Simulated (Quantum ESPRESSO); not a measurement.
## LiF (Griceite): a worked LO-TO splitting

How high does the longitudinal optical mode of LiF (Griceite) lie, given the transverse one, the Born charge and ε∞?

Method: DFT LDA, scalar-relativistic, plane waves, PseudoDojo norm-conserving pseudopotentials, in Quantum ESPRESSO 7.5.

### Step 1. The relaxed structure

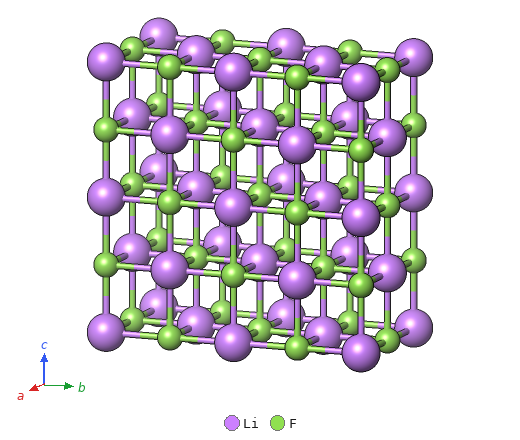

The starting structure, seen slightly off an axis (lithium purple, fluorine green). 1×2×2 cells are drawn. This picture shows the conventional cell, with its axes. Some periodic images of atoms are drawn too.

As a file:

```xyz
2
Lattice="0.0000 1.9525 1.9525 1.9525 0.0000 1.9525 1.9525 1.9525 0.0000" Properties=species:S:1:pos:R:3 pbc="T T T"
Li    0.0000    0.0000    0.0000
F     1.9525    1.9525    1.9525
```

This is the cell after its relaxation at this level of theory, not the database cell from which that began.

### Step 2. What the response run gave

A linear-response run on the relaxed cell, with the response to an electric field; only its zone-centre results are used. Cutoff 84 Ry, k mesh 8×8×8.

The log of the run:

```text
[banners, grids, parts of the stress and lines that vanish by symmetry left out]
Program PHONON v.7.5
     Reading xml data from directory:

[...]
Exchange-correlation= PW
                           (   1   4   0   0   0   0   0)
[...]
kinetic-energy cut-off    =      84.0000  Ry
     charge density cut-off    =     336.0000  Ry
     convergence threshold     =      1.0E-18
[...]
Exchange-correlation= PW
                           (   1   4   0   0   0   0   0)
[...]
q = (   0.0000000   0.0000000   0.0000000 )
     49 Sym.Ops. (with q -> -q+G )
     G cutoff =  231.7291  (  10417 G-vectors)     FFT grid: ( 32, 32, 32)
     number of k points=    29
[...]
Mode symmetry, O_h (m-3m)  point group:
[...]
Dielectric constant
[...]
End of electric fields calculation
          Dielectric constant in cartesian axis
          (       2.113504080       0.000000000       0.000000000 )
          (       0.000000000       2.113504080      -0.000000000 )
          (       0.000000000       0.000000000       2.113504080 )
          Effective charges (d Force / dE) in cartesian axis without acoustic sum rule applied (asr)
           atom    1  Li    Mean Z*:        1.04182
      Ex  (        1.04182        0.00000        0.00000 )
      Ey  (        0.00000        1.04182        0.00000 )
      Ez  (        0.00000       -0.00000        1.04182 )
           atom    2  F     Mean Z*:       -1.04144
      Ex  (       -1.04144       -0.00000       -0.00000 )
      Ey  (       -0.00000       -1.04144       -0.00000 )
      Ez  (       -0.00000       -0.00000       -1.04144 )
          Effective charges Sum: Mean:        0.00038
[...]
Effective charges (d Force / dE) in cartesian axis with asr applied:
           atom    1  Li    Mean Z*:        1.04163
[...]
atom    2  F     Mean Z*:       -1.04163
[...]
Representation #   1 modes #   1   2   3
[...]
End of self-consistent calculation
     Convergence has been achieved
     Representation #   2 modes #   4   5   6
[...]
End of self-consistent calculation
     Convergence has been achieved
[...]
Dielectric constant in cartesian axis
          (       2.113504080       0.000000000       0.000000000 )
          (       0.000000000       2.113504080      -0.000000000 )
          (       0.000000000       0.000000000       2.113504080 )
          Effective charges (d Force / dE) in cartesian axis without acoustic sum rule applied (asr)
           atom    1  Li    Mean Z*:        1.04182
      Ex  (        1.04182        0.00000        0.00000 )
      Ey  (        0.00000        1.04182        0.00000 )
      Ez  (        0.00000       -0.00000        1.04182 )
           atom    2  F     Mean Z*:       -1.04144
      Ex  (       -1.04144       -0.00000       -0.00000 )
      Ey  (       -0.00000       -1.04144       -0.00000 )
      Ez  (       -0.00000       -0.00000       -1.04144 )
          Effective charges Sum: Mean:        0.00038
[...]
Effective charges (d Force / dE) in cartesian axis with asr applied:
           atom    1  Li    Mean Z*:        1.04163
[...]
atom    2  F     Mean Z*:       -1.04163
[...]
q = (    0.000000000   0.000000000   0.000000000 )
[...]
freq (    1) =       0.099490 [THz] =       3.318614 [cm-1]
     freq (    2) =       0.099490 [THz] =       3.318614 [cm-1]
     freq (    3) =       0.099490 [THz] =       3.318614 [cm-1]
     freq (    4) =      10.278650 [THz] =     342.858857 [cm-1]
     freq (    5) =      10.278650 [THz] =     342.858857 [cm-1]
     freq (    6) =      10.278650 [THz] =     342.858857 [cm-1]
[...]
Mode symmetry, O_h (m-3m)  point group:
     freq (   1-   3) =          3.3  [cm-1]   --> T_1u G_15  G_4- I
     freq (   4-   6) =        342.9  [cm-1]   --> T_1u G_15  G_4- I

   JOB DONE.
```

```csv
quantity,value
cell volume Ω (Å³),14.886
mass of Li (u),6.940
mass of F (u),18.998
"Born charge of Li, raw (e)",1.042
"Born charge of F, raw (e)",-1.041
ε∞,2.114
ω(TO) after the sum rule (cm⁻¹),342.9
```

### Step 3. The calculation

The charges must sum to zero over the cell; taking off their mean, 0.000 e, leaves Z* = 1.042 e on Li. In the polar mode Li moves against F, so the reduced mass is μ = 6.94 × 19.00 / 25.94 = 5.083 u.

A longitudinal wave builds up a field that adds to the restoring force: ω(LO)² = ω(TO)² + 4π Z*² / (μ Ω ε∞), in Hartree atomic units. With μ = 9266 electron masses and Ω = 100.46 bohr³ the second term is 6.9299e-06 Ha², or 333809 cm⁻² (1 Ha = 219474.6 cm⁻¹).

So ω(LO) = √(117553 + 333809) = 671.8 cm⁻¹, and by the Lyddane-Sachs-Teller relation ε₀ = ε∞ (ω(LO)/ω(TO))² = 8.12.

### Step 4. Check against the program

The analysis program adds the same non-analytic term to the full matrix, here for q along (1 0 0).

The log of the run:

```text
[banner, memory and clock lines left out]
Program DYNMAT v.7.5

     Reading Dynamical Matrix from file g.dyn
     ...Force constants read
     ...epsilon and Z* read

     Polarizability (A^3 units)
     multiply by 0.729305 for Clausius-Mossotti correction
         1.319083    0.000000    0.000000
         0.000000    1.319083    0.000000
         0.000000   -0.000000    1.319083

     IR activities are in (D/A)^2/amu units

# mode   [cm-1]    [THz]      IR
    1      0.00    0.0000    0.0000
    2      0.00    0.0000    0.0000
    3      0.00    0.0000    0.0000
    4    342.86   10.2785    4.9245
    5    342.86   10.2785    4.9245
    6    671.85   20.1414    4.9245
```

ε₀ comes from the program's run without a direction of q.

```csv
quantity,by hand,program
ω(LO) (cm⁻¹),671.8,671.9
ε₀,8.12,8.12
```

### Step 5. Outcome

- TO mode: 342.9 cm⁻¹
- LO mode: 671.9 cm⁻¹
- static dielectric constant: 8.116

In words: The LO mode of LiF (Griceite) lies at 672 cm⁻¹, 329 cm⁻¹ above the TO mode; the formula meets the program within 0.1 cm⁻¹, as it must for a cubic crystal with one polar mode. ω(LO)² − ω(TO)² goes with Z*²/ε∞: an error of 5 % in ε∞ would move the LO mode by 11.9 cm⁻¹, and semilocal functionals tend to overestimate ε∞. These are harmonic values at zero temperature, at the volume of this functional, for the structure held cubic; stability elsewhere in the zone is no part of this calculation.

Measured cost of this study's runs, whether or not they are used above (LDA, LiF, 2 atoms, k-mesh 8×8×8, cutoff 84 Ry), on shared hosts:

| program | run | hardware | runs | wall time |
| --- | --- | --- | --- | --- |
| Quantum ESPRESSO's pw.x | SCF | 4 MPI ranks of Intel Xeon Platinum 8488C (Sapphire Rapids) | 1 | 2.5 s |
| Quantum ESPRESSO's ph.x | phonons by linear response | 4 MPI ranks of Intel Xeon Platinum 8488C (Sapphire Rapids) | 1 | 14 s |
| Quantum ESPRESSO's dynmat.x | zone-centre modes, IR and Raman | 1 thread of Intel Xeon Platinum 8488C (Sapphire Rapids) | 2 | 0.78 to 0.79 s each |

Each time is that of one step. Some steps read the files of earlier runs, which need not all be listed here.

[Host names and launcher messages were left out of these logs when they were recorded.]

[Logs are printed without paths, hosts, clocks, repeated set-up lines and the standing remarks that a program may print on its own settings, such as how far it seeks lower states.]

[Hosts, paths, dates, database ids (printed as entryN), source tags and the programs' standing remarks are cut or masked in the printed files.]
